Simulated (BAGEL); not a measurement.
**H2CO (SMILES C=O) at HF/3-21G (density fitting with qzvpp-jkfit)**

What is the vertical ionisation energy of H2CO at HF/3-21G (density fitting with qzvpp-jkfit)? 

The results are computed with BAGEL 1.2.2.

15 further runs of the same task are left out: 15 set aside as unsound or not needed.

**What was measured.**

NIST CCCBDB quotes, for the gas: vertical ionisation energy 10.88 eV; dipole moment 2.33 D.

The runs below are set against these values where they give the same quantity.

### 1 The structure to begin with

H2CO: 4 atoms, total charge 0, spin state singlet. As SMILES, `C=O`. Geometry: relaxed at PBE0-D4/def2-TZVP.

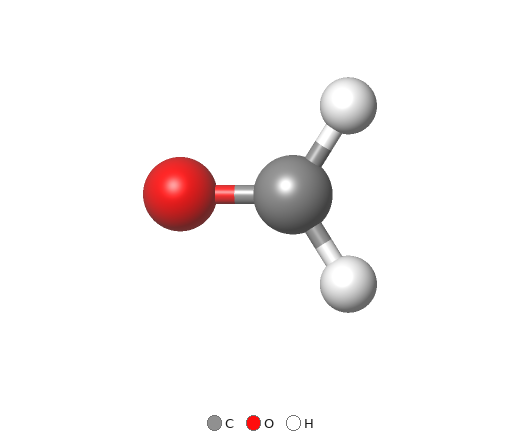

The structure, seen from a chosen angle (carbon grey, oxygen red, hydrogen white).

### 2 A single-point energy at HF/3-21G (density fitting with qzvpp-jkfit)

The input, hf.json:

```json
{ "bagel" : [

{
  "title" : "molecule",
  "basis" : "3-21g",
  "df_basis" : "qzvpp-jkfit",
  "angstrom" : true,
  "geometry" : [
    { "atom" : "C", "xyz" : [      -0.002800,      -0.002200,      -0.003300 ] },
    { "atom" : "O", "xyz" : [       0.692000,       0.544400,       0.801300 ] },
    { "atom" : "H", "xyz" : [      -0.544800,       0.559700,      -0.790500 ] },
    { "atom" : "H", "xyz" : [      -0.144300,      -1.101900,      -0.007500 ] }
  ]
},

{
  "title" : "hf",
  "charge" : 0
},

{
  "title" : "print",
  "file" : "orbitals.molden",
  "orbitals" : true
}

]}
```

The run is started by

```sh
$ BAGEL_NUM_THREADS=1 BAGEL hf.json > hf.out
```

Standard output:

```text
* using 1 threads per process

  ===============================================================
  ===============================================================

  *** Geometry ***

  { "atom" : "C", "xyz" : [     -0.005291,     -0.004157,     -0.006236 ] },
  { "atom" : "O", "xyz" : [      1.307690,      1.028767,      1.514238 ] },
  { "atom" : "H", "xyz" : [     -1.029523,      1.057680,     -1.493829 ] },
  { "atom" : "H", "xyz" : [     -0.272687,     -2.082289,     -0.014173 ] },

  Number of auxiliary basis functions:      188

  Since a DF basis is specified, we compute 2- and 3-index integrals:
    o Being stored without compression. Storage requirement is 0.001 GB

  Number of basis functions:       22
  Number of electrons      :       16

    * METHOD: MOLECULE                             0.03

  *** RHF ***

  === Nuclear Repulsion ===
    31.4580731864

      * DIIS with orbital gradients will be used.

  === RHF iteration (3-21g) ===
      0       -113.11094709          0.05313740           0.00
      1       -113.15698222          0.04458614           0.00
      2       -113.21907208          0.00362500           0.00
      3       -113.22036047          0.00123864           0.00
      4       -113.22058290          0.00037749           0.00
      5       -113.22059875          0.00009657           0.00
      6       -113.22059927          0.00002248           0.00
      7       -113.22059931          0.00000373           0.00
      8       -113.22059931          0.00000052           0.00
      9       -113.22059931          0.00000013           0.00
     10       -113.22059931          0.00000003           0.00
     11       -113.22059931          0.00000000           0.00
    * SCF iteration converged.

    * Permanent dipole moment:
           (    0.593174,     0.466597,     0.686905) a.u.

    * METHOD: HF                                   0.05

    * METHOD: PRINT                                0.00

  ===============================================================
```

It took 0.3 s on 1 thread of Intel Xeon 6975P-C (Granite Rapids), shared host.

### 3 The doublet cation

The input, input.json:

```json
{ "bagel" : [

{
  "title" : "molecule",
  "basis" : "3-21g",
  "df_basis" : "qzvpp-jkfit",
  "angstrom" : true,
  "geometry" : [
    { "atom" : "C", "xyz" : [      -0.002800,      -0.002200,      -0.003300 ] },
    { "atom" : "O", "xyz" : [       0.692000,       0.544400,       0.801300 ] },
    { "atom" : "H", "xyz" : [      -0.544800,       0.559700,      -0.790500 ] },
    { "atom" : "H", "xyz" : [      -0.144300,      -1.101900,      -0.007500 ] }
  ]
},

{
  "title" : "uhf",
  "charge" : 1,
  "nopen" : 1
},

{
  "title" : "print",
  "file" : "orbitals.molden",
  "orbitals" : true
}

]}
```

The run is started by

```sh
$ BAGEL_NUM_THREADS=1 BAGEL input.json > input.out
```

Standard output:

```text
* using 1 threads per process

  ===============================================================
  ===============================================================

  *** Geometry ***

  { "atom" : "C", "xyz" : [     -0.005291,     -0.004157,     -0.006236 ] },
  { "atom" : "O", "xyz" : [      1.307690,      1.028767,      1.514238 ] },
  { "atom" : "H", "xyz" : [     -1.029523,      1.057680,     -1.493829 ] },
  { "atom" : "H", "xyz" : [     -0.272687,     -2.082289,     -0.014173 ] },

  Number of auxiliary basis functions:      188

  Since a DF basis is specified, we compute 2- and 3-index integrals:
    o Being stored without compression. Storage requirement is 0.001 GB

  Number of basis functions:       22
  Number of electrons      :       16

    * METHOD: MOLECULE                             0.03

  *** Open-shell HF ***

  === Nuclear Repulsion ===
    31.4580731864

      * DIIS with orbital gradients will be used.

  === UHF iteration (3-21g) ===
      0       -112.73137178          0.09341791           0.00
      1       -112.79682938          0.08774693           0.00
      2       -112.82809988          0.06871878           0.00
      3       -112.86817882          0.01021704           0.00
      4       -112.87439822          0.00411865           0.00
      5       -112.87577607          0.00088750           0.00
      6       -112.87597554          0.00039562           0.00
      7       -112.87608363          0.00010170           0.00
      8       -112.87612880          0.00010645           0.00
      9       -112.87613209          0.00009787           0.00
     10       -112.87615365          0.00009024           0.00
     11       -112.87626168          0.00006626           0.00
     12       -112.87627253          0.00004797           0.00
     13       -112.87626969          0.00013175           0.00
     14       -112.87627541          0.00002886           0.00
     15       -112.87627540          0.00000381           0.00
     16       -112.87627542          0.00000085           0.00
     17       -112.87627542          0.00000081           0.00
     18       -112.87627543          0.00000069           0.00
     19       -112.87627543          0.00000053           0.00
     20       -112.87627543          0.00000023           0.00
     21       -112.87627543          0.00000005           0.00
     22       -112.87627543          0.00000003           0.00
     23       -112.87627543          0.00000001           0.00
    * SCF iteration converged.

    * S^2 (UHF) is 0.7999

    * Permanent dipole moment:
           (    0.785582,     0.618049,     0.909695) a.u.

    * METHOD: UHF                                  0.11

    * METHOD: PRINT                                0.00

  ===============================================================
```

Wall time 0.38 s (1 thread of Intel Xeon 6975P-C (Granite Rapids), shared host).

### 4 Outcome

Level: HF/3-21G (density fitting with qzvpp-jkfit).

| quantity | value |
| --- | --- |
| singlet H2CO: total energy | -113.22060 Eh |
| singlet H2CO: dipole moment | 2.59 D |
| singlet H2CO: HOMO energy | -11.68 eV |
| singlet H2CO: LUMO energy | 4.10 eV |
| singlet H2CO: HOMO–LUMO gap | 15.78 eV |
| doublet cation: total energy | -112.87628 Eh |
| doublet cation: ⟨S²⟩ | 0.800 |
| vertical ionisation energy (to the doublet cation) | 9.370 eV |

The vertical ionisation energy comes to 9.37 eV (904 kJ/mol). The negative HOMO energy of the first species, 11.68 eV, lies 2.31 eV above that difference. The measured vertical value is 10.88 eV (NIST CCCBDB): this level is 1.51 eV (14 %) too low. At HF/3-21G: The measured dipole moment is 2.33 D (NIST CCCBDB); the computed value is 0.26 D (11 %) too high.
